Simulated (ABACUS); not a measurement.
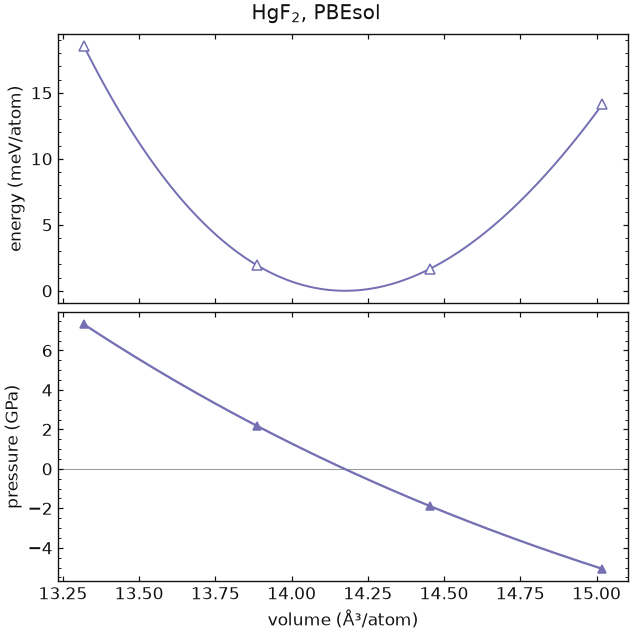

The plot gives the computed energy and pressure against volume for HgF₂, space group Fm-3m (No. 225).

Cell as given: a = 3.917 Å, b = 3.917 Å, c = 3.917 Å, α = 60.00°, β = 60.00°, γ = 60.00°; 3 atoms.

Calculation (ABACUS 3.10.1): DFT in plane waves or numerical atomic orbitals with pseudopotentials, no spin polarisation; energies at scaled volumes of the given cell, shape and fractions fixed, counted from the fit's minimum, third-order Birch-Murnaghan fit. Level: PBEsol.

- k mesh: 6×6×6
- occupations: Fermi–Dirac
- smearing width: 0.05 eV
- potentials: SG15 ONCV 1.2 PBE
- wave cutoff: 1143 eV
- density cutoff: 4572 eV
- program settings: basis pw

How stiff is the solid, and where is its volume at rest?

Answer. A third-order Birch–Murnaghan fit gives V0 = 14.18 Å³/atom, B0 = 101 GPa and B′ = 5.1.

How does the pressure vary with volume?

Answer. It falls from 7.32 GPa at volume 13.32 Å³/atom to −5.07 GPa at 15.02 Å³/atom, and changes sign near 14.19 Å³/atom.

Limits of the calculation: spin-orbit coupling left out, heavy elements.

Time and hardware: 5 timed runs behind this (PBEsol equation of state; inputs of 3 atoms) took 10 to 44 s of wall time each (median 11 s), on 4 MPI ranks of Intel Xeon Platinum 8259CL (Skylake/Cascade Lake). Launch command: `OMP_NUM_THREADS=1 mpirun -np 4 abacus > log`. The hosts were shared, so the times are rough.
